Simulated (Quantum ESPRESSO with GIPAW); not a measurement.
**SrZrO3: NMR parameters from first principles**

Wanted: NMR shieldings for each site of SrZrO3.

Calculated with Quantum ESPRESSO with GIPAW 8.0dev (patched build); DFT, PBEsol, plane-wave PAW (pslibrary 1.0.0 recipes), scalar-relativistic, GIPAW; a patched development version of the program.

## (1) Set-up

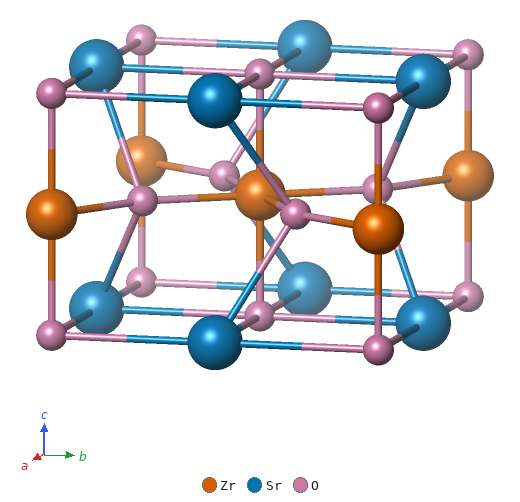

The starting structure, seen slightly off an axis (zirconium orange, strontium blue, oxygen pink). Some periodic images of atoms are drawn too.

The cell is a computed entry of the Materials Project; it need not be the form that is stable at ambient conditions.

This structure had its atoms relaxed beforehand (DFT, PBEsol, plane-wave PAW (pslibrary 1.0.0 recipes), Quantum ESPRESSO with GIPAW), starting from the database entry, since shieldings follow bond lengths closely.

## (2) The SCF step

First the ground state. The response equations take the occupied wavefunctions as exact, so conv_thr is set much tighter than for an energy. No empty states are asked for: the response is solved without them. The mesh has a spacing of 0.28 Å⁻¹ at most. The PAW files were made with ld1.x from the pslibrary 1.0.0 recipes, with GIPAW reconstruction switched on.

scf.in

```
&control
  calculation = 'scf'
  prefix = 'x'
  outdir = './tmp/'
  pseudo_dir = './'
/
&system
  ibrav = 0
  nat = 10
  ntyp = 3
  ecutwfc = 55
  ecutrho = 330
  nbnd = 40
/
&electrons
  conv_thr = 1.0d-10
  mixing_beta = 0.7
  electron_maxstep = 100
/
ATOMIC_SPECIES
  Zr 91.224 Zr.pbesol-spn-kjpaw_psl.1.0.0-gipaw.UPF
  Sr 87.620 Sr.pbesol-spn-kjpaw_psl.1.0.0-gipaw.UPF
  O 15.999 O.pbesol-n-kjpaw_psl.1.0.0-gipaw.UPF
CELL_PARAMETERS angstrom
  5.78296588 0.00000000 0.00000000
  0.00000000 5.78296588 0.00000000
  0.00000000 0.00000000 4.18518549
ATOMIC_POSITIONS crystal
  Zr 0.00000000 0.00000000 0.50000000
  Zr 0.50000000 0.50000000 0.50000000
  Sr 0.50000000 0.00000000 0.00000000
  Sr 0.00000000 0.50000000 0.00000000
  O 0.69353740 0.19353740 0.50000000
  O 0.30646260 0.80646260 0.50000000
  O 0.19353740 0.30646260 0.50000000
  O 0.80646260 0.69353740 0.50000000
  O 0.00000000 0.00000000 0.00000000
  O 0.50000000 0.50000000 0.00000000
K_POINTS automatic
  4 4 6 0 0 0
```

On the command line:

```
mpirun -np 4 pw.x -nk 4 -in scf.in > scf.out
```

The log of the run:

```text
using ibrav=0 with symmetry is DISCOURAGED, use correct ibrav instead

     bravais-lattice index     =            0
     lattice parameter (alat)  =      10.9282  a.u.
     unit-cell volume          =     944.5231 (a.u.)^3
     number of atoms/cell      =           10
     number of atomic types    =            3
     number of electrons       =        80.00
     number of Kohn-Sham states=           40
     kinetic-energy cutoff     =      55.0000  Ry
     charge density cutoff     =     330.0000  Ry
     scf convergence threshold =      1.0E-10
     mixing beta               =       0.7000
     number of iterations used =            8  plain     mixing
     Exchange-correlation= SLA-PW-PSX-PSC
                           (   1   4  10   8   0   0   0)
[...]
Zr               12.00    91.22400     Zr( 1.00)
     Sr               10.00    87.62000     Sr( 1.00)
     O                 6.00    15.99900     O ( 1.00)

     16 Sym. Ops., with inversion, found ( 8 have fractional translation)
[...]
number of k points=    24
[...]
Dense  grid:    95577 G-vectors     FFT dimensions: (  64,  64,  45)

     Smooth grid:    52057 G-vectors     FFT dimensions: (  54,  54,  40)

     Check: negative core charge=   -0.000004

     Initial potential from superposition of free atoms

     starting charge      79.9819, renormalised to      80.0000
     Starting wfcs are   66 randomized atomic wfcs

     Self-consistent Calculation

     iteration #  1     ecut=    55.00 Ry     beta= 0.70
     Davidson diagonalization with overlap
     ethr =  1.00E-02,  avg # of iterations =  1.0

     total energy              =   -1365.31943630 Ry
     estimated scf accuracy    <       3.49900655 Ry

     iteration #  2     ecut=    55.00 Ry     beta= 0.70
     Davidson diagonalization with overlap
     ethr =  4.37E-03,  avg # of iterations =  7.0

     total energy              =   -1366.71626302 Ry
     estimated scf accuracy    <       5.66524799 Ry

     iteration #  3     ecut=    55.00 Ry     beta= 0.70
     Davidson diagonalization with overlap
     ethr =  4.37E-03,  avg # of iterations =  2.1

     total energy              =   -1366.41494100 Ry
     estimated scf accuracy    <       1.20285439 Ry

[...]
total energy              =   -1367.48441186 Ry
[...]
iteration # 59     ecut=    55.00 Ry     beta= 0.70
     Davidson diagonalization with overlap
     ethr =  1.27E-13,  avg # of iterations =  2.0

     total energy              =   -1367.48441186 Ry
     estimated scf accuracy    <          1.3E-10 Ry

     iteration # 60     ecut=    55.00 Ry     beta= 0.70
     Davidson diagonalization with overlap
     ethr =  1.27E-13,  avg # of iterations =  5.8

     End of self-consistent calculation
     [one-electron energies left out]

!    total energy              =   -1367.48441186 Ry
     total all-electron energy =    -27999.378881 Ry
     estimated scf accuracy    <          8.7E-12 Ry

     The total energy is the sum of the following terms:
     one-electron contribution =    -102.85535290 Ry
     hartree contribution      =     100.75848306 Ry
     xc contribution           =    -116.87087326 Ry
     ewald contribution        =    -405.61433787 Ry
     one-center paw contrib.   =    -842.90233089 Ry

     convergence has been achieved in  60 iterations
[...]
JOB DONE.
```

Run time: 5.3 min. Hardware: 4 MPI ranks of Arm Neoverse V1, shared host; peak memory 0.88 GiB.

It converged in 60 cycles to an estimated accuracy of 9e-12 Ry, on 24 irreducible k-points.

## (3) Magnetic response

The job finds the current that a weak uniform field induces (applied as a long wave, q_gipaw) and the field that this current makes at each nucleus. On atoms with p or d valence electrons much of the paramagnetic part arises close to the nucleus, where the PAW partial waves rebuild the true states. pawproj makes the reconstruction use the PAW data sets' own projectors.

nmr.in

```
&inputgipaw
  job = 'nmr'
  prefix = 'x'
  tmp_dir = './tmp/'
  restart_mode = 'from_scratch'
  verbosity = 'low'
  q_gipaw = 0.01
  spline_ps = .true.
  conv_threshold = 1.0d-11
  use_nmr_macroscopic_shape = .false.
  pawproj(1) = .true.
  pawproj(2) = .true.
  pawproj(3) = .true.
/
```

On the command line:

```
mpirun -np 4 gipaw.x -in nmr.in > nmr.out
```

The log of the run:

```text
[banner, memory and clock lines left out]
[a note of our patched build left out]

     Parallelizing q-star over 1 images

     IMPORTANT: XC functional enforced from input :
     Exchange-correlation= PBESOL
                           (   1   4  10   8   0   0   0)
     Any further DFT definition will be discarded
     Please, verify this is what you really want

     Check: negative core charge=   -0.000004
[...]
projs nearly linearly dependent: l=0  n1,n2= 1, 2  s=  0.99376748
[...]
projs nearly linearly dependent: l=0  n1,n2= 1, 2  s=  0.99265140
[...]
alpha_pv=     93.6881 eV

     spline_ps is .false., expect some extrapolation errors

     q-space interpolation up to    66.00 Rydberg

     GIPAW job: nmr
     NMR macroscopic correction: no
[...]
Computing the magnetic susceptibility     isolve=0    ethr=  0.1000E-10
     Starting from scratch
     k-point #    1 of    24      pool #  1    cpu time:       1.7
[...]
End of magnetic susceptibility calculation

     f-sum rule (1st term):
           -83.7946          0.0000          0.0000
             0.0000        -83.7946          0.0000
             0.0000          0.0000        -83.8013

     f-sum rule (2nd term):
            -1.1609          0.0000          0.0000
             0.0000         -1.1609          0.0000
             0.0000          0.0000         -1.1661

     f-sum rule (should be   -84.9423):
           -84.9555          0.0000          0.0000
             0.0000        -84.9555          0.0000
             0.0000          0.0000        -84.9674

[... susceptibilities left out ...]
     Contributions to the NMR chemical shifts: -------------------------------

     Macroscopic shape contribution in ppm:                    0.00
             0.0000          0.0000          0.0000
             0.0000          0.0000          0.0000
             0.0000          0.0000          0.0000

     Core contribution in ppm:

     Atom  1  Zr  pos: (  0.000000  0.000000  0.361855)  core sigma:        3666.73
     Atom  2  Zr  pos: (  0.500000  0.500000  0.361855)  core sigma:        3666.73
     Atom  3  Sr  pos: (  0.500000  0.000000  0.000000)  core sigma:        3439.71
     Atom  4  Sr  pos: (  0.000000  0.500000  0.000000)  core sigma:        3439.71
     Atom  5  O   pos: (  0.693537  0.193537  0.361855)  core sigma:         270.50
     Atom  6  O   pos: (  0.306463  0.806463  0.361855)  core sigma:         270.50
     Atom  7  O   pos: (  0.193537  0.306463  0.361855)  core sigma:         270.50
     Atom  8  O   pos: (  0.806463  0.693537  0.361855)  core sigma:         270.50
     Atom  9  O   pos: (  0.000000  0.000000  0.000000)  core sigma:         270.50
     Atom 10  O   pos: (  0.500000  0.500000  0.000000)  core sigma:         270.50

     Bare contribution in ppm:

     Atom  1  Zr  pos: (  0.000000  0.000000  0.361855)  bare sigma:         -43.24
[...]
Atom  2  Zr  pos: (  0.500000  0.500000  0.361855)  bare sigma:         -43.24
[...]
Atom  3  Sr  pos: (  0.500000  0.000000  0.000000)  bare sigma:         104.84
[...]
Atom  4  Sr  pos: (  0.000000  0.500000  0.000000)  bare sigma:         104.84
[...]
Atom  5  O   pos: (  0.693537  0.193537  0.361855)  bare sigma:         -50.10
[...]
Atom  6  O   pos: (  0.306463  0.806463  0.361855)  bare sigma:         -50.10
[...]
Atom  7  O   pos: (  0.193537  0.306463  0.361855)  bare sigma:         -50.10
[...]
Atom  8  O   pos: (  0.806463  0.693537  0.361855)  bare sigma:         -50.10
[...]
Atom  9  O   pos: (  0.000000  0.000000  0.000000)  bare sigma:         -45.37
[...]
Atom 10  O   pos: (  0.500000  0.500000  0.000000)  bare sigma:         -45.37
[...]
Diamagnetic contribution in ppm:

     Atom  1  Zr  pos: (  0.000000  0.000000  0.361855)  dia sigma:         -27.45
[...]
Atom  2  Zr  pos: (  0.500000  0.500000  0.361855)  dia sigma:         -27.45
[...]
Atom  3  Sr  pos: (  0.500000  0.000000  0.000000)  dia sigma:         -26.16
[...]
Atom  4  Sr  pos: (  0.000000  0.500000  0.000000)  dia sigma:         -26.16
[...]
Atom  5  O   pos: (  0.693537  0.193537  0.361855)  dia sigma:          17.45
[...]
Atom  6  O   pos: (  0.306463  0.806463  0.361855)  dia sigma:          17.45
[...]
Atom  7  O   pos: (  0.193537  0.306463  0.361855)  dia sigma:          17.45
[...]
Atom  8  O   pos: (  0.806463  0.693537  0.361855)  dia sigma:          17.45
[...]
Atom  9  O   pos: (  0.000000  0.000000  0.000000)  dia sigma:          17.41
[...]
Atom 10  O   pos: (  0.500000  0.500000  0.000000)  dia sigma:          17.41
[...]
Paramagnetic contribution in ppm:

     Atom  1  Zr  pos: (  0.000000  0.000000  0.361855)  para sigma:       -3121.16
[...]
Atom  2  Zr  pos: (  0.500000  0.500000  0.361855)  para sigma:       -3121.16
[...]
Atom  3  Sr  pos: (  0.500000  0.000000  0.000000)  para sigma:       -1408.41
[...]
Atom  4  Sr  pos: (  0.000000  0.500000  0.000000)  para sigma:       -1408.41
[...]
Atom  5  O   pos: (  0.693537  0.193537  0.361855)  para sigma:        -179.87
[...]
Atom  6  O   pos: (  0.306463  0.806463  0.361855)  para sigma:        -179.87
[...]
Atom  7  O   pos: (  0.193537  0.306463  0.361855)  para sigma:        -179.87
[...]
Atom  8  O   pos: (  0.806463  0.693537  0.361855)  para sigma:        -179.87
[...]
Atom  9  O   pos: (  0.000000  0.000000  0.000000)  para sigma:        -167.83
[...]
Atom 10  O   pos: (  0.500000  0.500000  0.000000)  para sigma:        -167.83
[...]
Paramagnetic US occ-occ contribution in ppm:

     Atom  1  Zr  pos: (  0.000000  0.000000  0.361855)  para_oo sigma:         -14.00
[...]
Atom  2  Zr  pos: (  0.500000  0.500000  0.361855)  para_oo sigma:         -14.00
[...]
Atom  3  Sr  pos: (  0.500000  0.000000  0.000000)  para_oo sigma:          -2.56
[...]
Atom  4  Sr  pos: (  0.000000  0.500000  0.000000)  para_oo sigma:          -2.56
[...]
Atom  5  O   pos: (  0.693537  0.193537  0.361855)  para_oo sigma:           0.88
[...]
Atom  6  O   pos: (  0.306463  0.806463  0.361855)  para_oo sigma:           0.88
[...]
Atom  7  O   pos: (  0.193537  0.306463  0.361855)  para_oo sigma:           0.88
[...]
Atom  8  O   pos: (  0.806463  0.693537  0.361855)  para_oo sigma:           0.88
[...]
Atom  9  O   pos: (  0.000000  0.000000  0.000000)  para_oo sigma:           0.85
[...]
Atom 10  O   pos: (  0.500000  0.500000  0.000000)  para_oo sigma:           0.85
[...]
Paramagnetic US L_R Q_R contribution in ppm:

     Atom  1  Zr  pos: (  0.000000  0.000000  0.361855)  para_lq sigma:        1009.30
[...]
Atom  2  Zr  pos: (  0.500000  0.500000  0.361855)  para_lq sigma:        1009.30
[...]
Atom  3  Sr  pos: (  0.500000  0.000000  0.000000)  para_lq sigma:         803.01
[...]
Atom  4  Sr  pos: (  0.000000  0.500000  0.000000)  para_lq sigma:         803.01
[...]
Atom  5  O   pos: (  0.693537  0.193537  0.361855)  para_lq sigma:        -212.95
[...]
Atom  6  O   pos: (  0.306463  0.806463  0.361855)  para_lq sigma:        -212.95
[...]
Atom  7  O   pos: (  0.193537  0.306463  0.361855)  para_lq sigma:        -212.95
[...]
Atom  8  O   pos: (  0.806463  0.693537  0.361855)  para_lq sigma:        -212.95
[...]
Atom  9  O   pos: (  0.000000  0.000000  0.000000)  para_lq sigma:        -213.67
[...]
Atom 10  O   pos: (  0.500000  0.500000  0.000000)  para_lq sigma:        -213.67
[...]
Total NMR chemical shifts in ppm: ---------------------------------------
     (adopting the Simpson convention for anisotropy and asymmetry)-----------

     Atom  1  Zr  pos: (  0.000000  0.000000  0.361855)  Total sigma:        1470.17
          1472.9471          3.6001          0.0000
            -3.6001       1472.9471          0.0000
             0.0000          0.0000       1464.6265

     Zr      1    anisotropy:     -8.32    eta:    0.0000
[...]
Atom  2  Zr  pos: (  0.500000  0.500000  0.361855)  Total sigma:        1470.17
[... its tensor is left out ...]
     Atom  3  Sr  pos: (  0.500000  0.000000  0.000000)  Total sigma:        2910.44
          2898.7508         61.7369         -0.0000
            61.7369       2898.7508         -0.0000
             0.0000         -0.0000       2933.8108

     Sr      3    anisotropy:   -110.14    eta:    0.3633
[...]
Atom  4  Sr  pos: (  0.000000  0.500000  0.000000)  Total sigma:        2910.44
[... its tensor is left out ...]
     Atom  5  O   pos: (  0.693537  0.193537  0.361855)  Total sigma:        -154.09
          -111.8492       -157.3196          0.0000
          -157.3196       -111.8492         -0.0000
             0.0000         -0.0000       -238.5591

     O       5    anisotropy:    299.33    eta:    0.1534
[...]
Atom  6  O   pos: (  0.306463  0.806463  0.361855)  Total sigma:        -154.09
[... its tensor is left out ...]
     Atom  7  O   pos: (  0.193537  0.306463  0.361855)  Total sigma:        -154.09
[... its tensor is left out ...]
     Atom  8  O   pos: (  0.806463  0.693537  0.361855)  Total sigma:        -154.09
[... its tensor is left out ...]
     Atom  9  O   pos: (  0.000000  0.000000  0.000000)  Total sigma:        -138.12
          -237.5072        -16.7363          0.0000
            16.7363       -237.5072          0.0000
             0.0000          0.0000         60.6654

     O       9    anisotropy:    298.17    eta:    0.0000
[...]
Atom 10  O   pos: (  0.500000  0.500000  0.000000)  Total sigma:        -138.12
[... its tensor is left out ...]
```

It took 27 min on 4 MPI ranks; peak memory 0.49 GiB; 1.8 h of CPU time.

The f-sum rule is met to 0.025 of 84.9 (0.03 %). Converged shieldings require that this miss be small, but a small miss does not prove them.

From the symmetric part of each tensor, with principal values σ11 ≤ σ22 ≤ σ33: σ_iso is their mean, the span is σ33 − σ11 and the skew 3(σ_iso − σ22)/span. (gipaw.x prints an anisotropy in another convention.)

```tsv
site	atom no.	atoms in cell	σ_iso (ppm)	span (ppm)	skew
Zr	1	2	1470	8	-1.00
Sr	3	2	2910	123	-0.57
O(1)	5	4	-154.1	314.6	0.81
O(2)	9	2	-138.1	298.2	1.00
```

The macroscopic shape term is switched off. For a spherical sample the valence susceptibility of this run would add about 6 ppm to every site, a rough estimate, since the susceptibility converges slowly and lacks part of the PAW terms. Differences within the crystal don't depend on it, but shieldings of different compounds can't be compared to better than a few ppm without it.

An axis of order three or more runs through Zr and O(2), so two principal values coincide and the skew is ±1. In this run the largest span is that of O(1) (site symmetry m2m), with principal values -269.2, -238.6 and 45.5 ppm.

17O, 91Zr and 87Sr also have a quadrupolar coupling here. It is not given: on PAW files the efg job of this gipaw.x leaves out the augmentation charge of neighbouring atoms and can miss by tens of per cent.

## (4) NMR parameters by site

Covalently bonded atoms count as neighbours within 1.18 times the sum of their radii. Otherwise a cation's neighbours lie within 1.2 times its shortest bond (1.3 for large cations, each anion's radius taken off where they differ), and an anion's are the cations that count it.

```tsv
site	atom no.	atoms in cell	surroundings	bonds (Å)	σ_iso (ppm)
Zr	1	2	ZrO6	2.095	1470
Sr	3	2	SrO12	2.62 to 3.27	2910
O(1)	5	4	bound to Zr2Sr4	2.10 to 3.27	-154.1
O(2)	9	2	bound to Zr2Sr4	2.09 to 2.89	-138.1
```

The 2 O sites spread over 16.0 ppm in shielding, from O(1) (least shielded) to O(2).

## (5) Results

- 17O shielding without shape term: -154.1, -138.1 ppm
- 91Zr shielding without shape term: 1470 ppm
- 87Sr shielding without shape term: 2910 ppm

In words: 17O has 2 sites, in the ratio 2:1: O(1) (bound to Zr2Sr4) at a shielding of -154.1 and O(2) (bound to Zr2Sr4) at a shielding of -138.1 ppm, shape term left out. A shift needs a reference, δ = σ_ref − σ, fixed on measured compounds; for 17O of this kind at this level too few were at hand, or they scattered too widely about a line, so none is given. No sound run at another cutoff or mesh is at hand, so convergence rests on the f-sum rule and on experience with these files. The scalar-relativistic files are used with non-relativistic response operators, which weighs most on the heavy atoms' own shieldings. This build of gipaw.x prints that it is not audited and that its numbers are no references by themselves. It also reports spline_ps as false although the input sets it; why was not traced.

[Banner, clock, file and message-heading lines were taken out of the pw.x and gipaw.x logs.]

[Logs are printed without paths, hosts, clocks, repeated set-up lines and the standing remarks that a program may print on its own settings, such as how far it seeks lower states.]

[Hosts, paths, dates, database ids (printed as entryN), source tags and the programs' standing remarks are cut or masked in the printed files.]

[Where no reference line passes its bar on scatter, no shift is given, so a measured shift of this compound may stand uncompared.]
